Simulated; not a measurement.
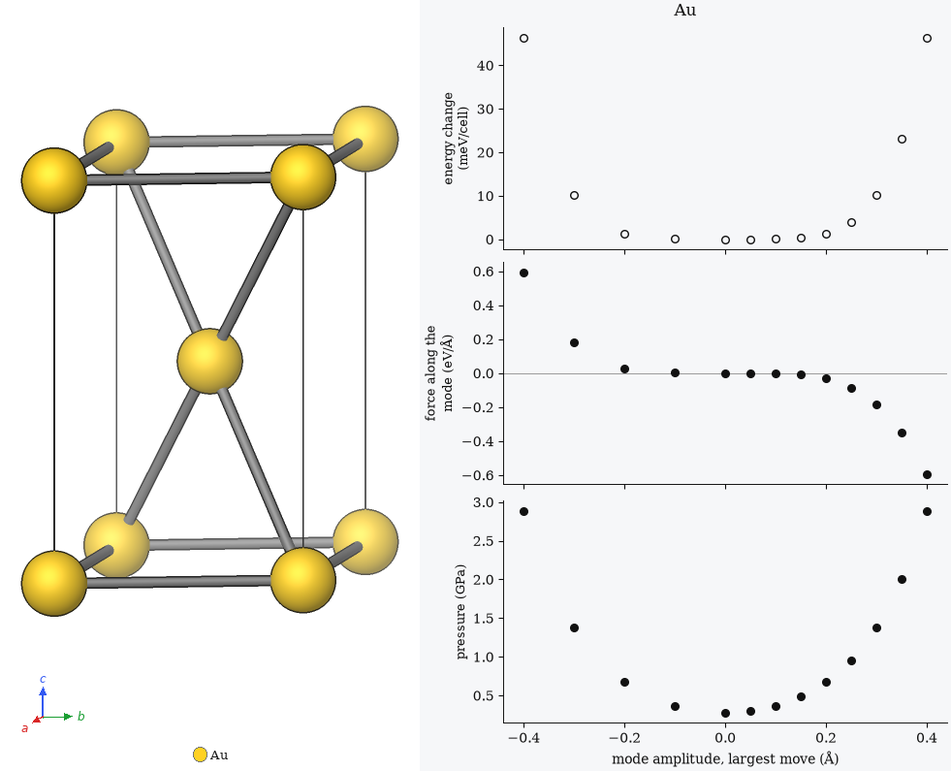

The picture above shows the energy change, force along the mode and pressure against mode amplitude for Au, space group Im-3m (No. 229). The cell is drawn beside the plot.

Structure:
```xyz
2
Lattice="-1.6377 1.6377 1.6377 1.6377 -1.6377 1.6377 3.2754 3.2754 0.0000" Properties=species:S:1:pos:R:3 pbc="T T T"
Au    0.0000    0.0000    0.0000
Au    1.6377    1.6377    1.6377
```

Displacement pattern for amplitude 1 (x, y, z for each atom, in the order of the cell):
| atom | x | y | z |
| --- | --- | --- | --- |
| Au1 | −0.71 | 0.71 | 0.00 |
| Au2 | 0.71 | −0.71 | 0.00 |

Calculation: a normal mode of the cell frozen into a crystal at growing amplitude, by plane-wave density functional theory with PAW datasets, free energies less that of the undisturbed cell, pressure positive in compression; scalar-relativistic. Level: r2SCAN, no spin polarisation.

```tsv
setting	value
wave cutoff	500 eV
k mesh	22×22×14
occupations	Gaussian
smearing width	0.15 eV
k shift	(0, 0, 0) (mesh steps)
start	relaxed
```

The points at mode amplitude −0.3, −0.1, 0.2 and 0.4 follow from computed ones by symmetry.

> At which mode amplitude is the energy change least?

The lowest computed point is at mode amplitude 0.00 Å (0.0 meV/cell).

> Read off the course of the force along the mode.

It falls from 0.59 eV/Å at mode amplitude −0.40 Å to −0.59 eV/Å at 0.40 Å, and changes sign near 0.00 Å.

Time and hardware: 9 of the runs behind this (r2SCAN single point; inputs of 2 atoms) needed 30 to 55 s of wall time each (median 40 s), on 2 threads of Intel Xeon at 2.7 GHz. Launch command: `dft run input.yaml --threads 2 --pin off --max-ram 5120MiB --backend cpu --events-out ev --progress --plain --runs-dir out`. The hosts were shared, and the program was a development build.
